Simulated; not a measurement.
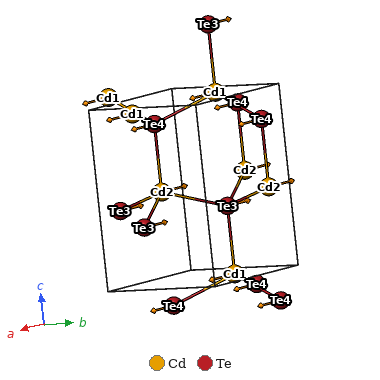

The system is CdTe (P6_3mc, No. 186; 4 atoms in the cell); the picture shows the reference structure; orange arrows give the pattern of the mode. 
- The energy is mapped over a normal mode and a strain (zone-centre modes of the 4-atom cell of this scan) (x along [1 0 0], y along [1 2 0], z along [0 0 1] of the conventional cell).
- The first coordinate is: amplitude of mode 4 (28 cm⁻¹), largest displacement in the unstrained cell; the second: strain +e along z and -e/2 along x and y.
- Nothing is relaxed (the pattern is fixed in fractional coordinates).
- The scan uses a 5 × 5 grid; 15 points were computed and 10 follow by symmetry.
- Points are written as (first, second).
- All energies are given in meV per cell relative to the lowest grid point.
- All numbers below come from DFT PBE, scalar-relativistic, plane waves, PAW. Settings: cutoff 420 eV, k-mesh 9×9×4 in the order of the run's cell vectors, gaussian smearing 0.05 eV, no spin polarisation.

Its coordinates:

```xyz
4
Lattice="4.6759 0.0000 0.0000 -2.3380 4.0495 0.0000 0.0000 0.0000 7.6685" Properties=species:S:1:pos:R:3 pbc="T T T"
Cd    0.0000    2.6996    0.0019
Cd    2.3380    1.3498    3.8361
Te    0.0000    2.6996    2.8738
Te    2.3380    1.3498    6.7081
```

Range: amplitude of mode 4 (28 cm⁻¹), largest displacement in the unstrained cell from −0.310 to 0.310 Å; strain +e along z and -e/2 along x and y from −7.0 to 7.0 %.

What landscape does the calculation give?

The lowest grid point is at (0.000 Å, 0.0 %). It is the only kind of minimum in the scanned range. The highest grid point, (−0.310 Å, 7.0 %), lies 265 meV above the lowest. The gap on the k-mesh is 0.6 eV at the lowest point and runs from 0.5 to 0.7 eV over the map.

```tsv
second ↓, first →	−0.310	−0.155	0.000	0.155	0.310
7.0	265	203	183	203	265
3.5	129	68	49	68	129
0.0	68	16	0	16	68
−3.5	94	63	57	63	94
−7.0	229	240	252	240	229
```

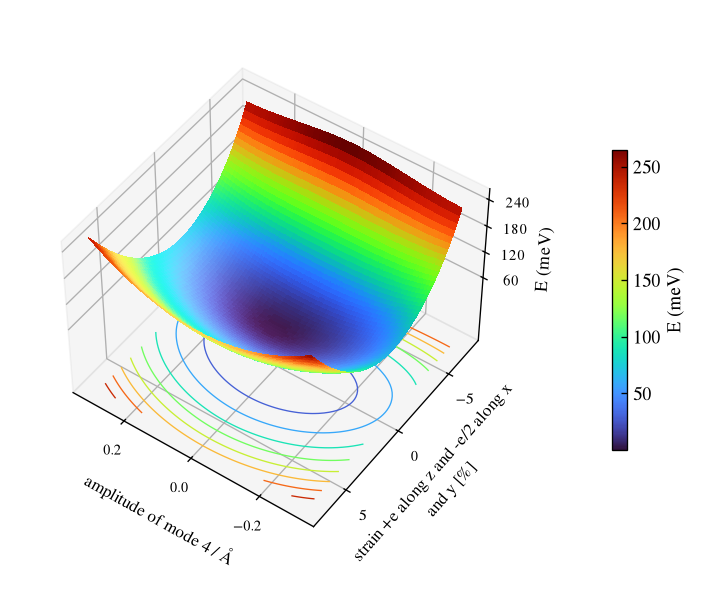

The picture shows a relief with its contours projected below. Between grid points the surface is interpolated.

Each point was launched as `dft run input.yaml --threads 1 --pin off --max-ram 2048MiB --backend cpu --events-out ev --progress --plain --runs-dir out`. The whole map (15 points run) took 27 min on 1 thread of Arm Neoverse N1 (shared host).

PAW datasets: the set soft_1.
